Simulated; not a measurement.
# Cs_Li in LiF: formation energy and charge states

Cs on a Li site (Cs_Li) in LiF (Fm3̄m), in a supercell of 54 atoms, by PBEsol. Formation energies are given with chemical potentials of the pure elements. For Li that is the Li-rich limit. Other conditions shift all charge states alike, by an amount that depends on the compounds of Cs too. Each straight piece belongs to one charge state, whose charge is the slope; dots mark the transition levels.

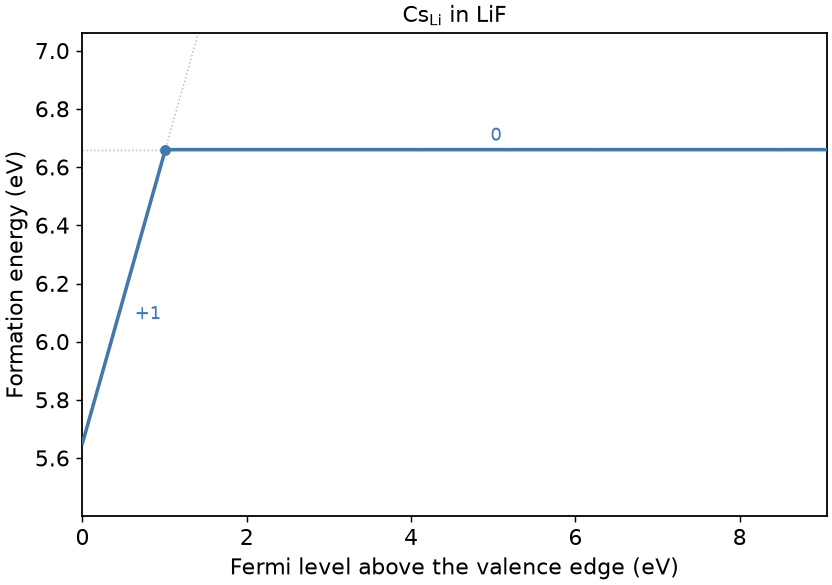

## Exercises

1. Which charge state is the lowest with the Fermi level 7.2 eV above the valence edge, and what does the defect cost there?
2. Where is the level ε(+1/0)?
3. Does it act as a donor or an acceptor when the Fermi level is in the middle of the gap?

## Answers

1. 0, at 6.66 eV.
2. 1.01 eV above the valence edge, which is 8.05 eV below the conduction edge.
3. Neither: it is neutral there.

Charge states from +1 to −1 were run. In charge state −1 carriers would sit in a band of the host, so it is left out. Charged states carry corrections for the periodic images and the potential's zero, of up to 1.01 eV. The gap of 9.06 eV is that of PBEsol, which is as a rule too small; with a hybrid functional levels can move by an eV or more too. Cs is taken from the pure element. If one of its compounds is more stable under these conditions, the defect costs more, by the same amount in every charge state.

Unless a measurement is named, the values are calculated.

Measured cost of this study's runs, whether or not they are used above, all on 4 threads of Arm Neoverse V2, shared host:

| run | level | formula | atoms | charge | k-mesh | cutoff | runs | wall time |
| --- | --- | --- | --- | --- | --- | --- | --- | --- |
| relaxation of atoms | PBEsol, spin-polarised | CsLi26F27 | 54 | -1 | 1×1×1 | 420 eV | 1 | 85 s |
| relaxation of atoms | PBEsol | CsLi26F27 | 54 | 0 | 1×1×1 | 420 eV | 1 | 21 s |
| relaxation of atoms | PBEsol, spin-polarised | CsLi26F27 | 54 | +1 | 1×1×1 | 420 eV | 1 | 99 s |
| SCF and bands | PBEsol | LiF | 2 | 0 | 3×3×3 | 420 eV | 1 | 0.58 s |
| SCF and fields at the nuclei, from a saved state | PBEsol, spin-polarised | CsLi26F27 | 54 | -1 | 2×2×2 | 420 eV | 1 | 61 s |
| SCF, from a saved state | PBEsol | CsLi26F27 | 54 | 0 | 2×2×2 | 420 eV | 3 | 22 to 28 s each |
| SCF and fields at the nuclei, from a saved state | PBEsol, spin-polarised | CsLi26F27 | 54 | +1 | 2×2×2 | 420 eV | 1 | 63 s |
| SCF and bands | PBEsol | LiF | 2 | 0 | 6×6×6 | 420 eV | 1 | 0.67 s |
| place-levels (post-processing) | PBEsol | CsLi26F27 | 54 | 0 | – | – | 1 | 0.3 s |

Each time is that of one step. Some steps read the files of earlier runs, which need not all be listed here.
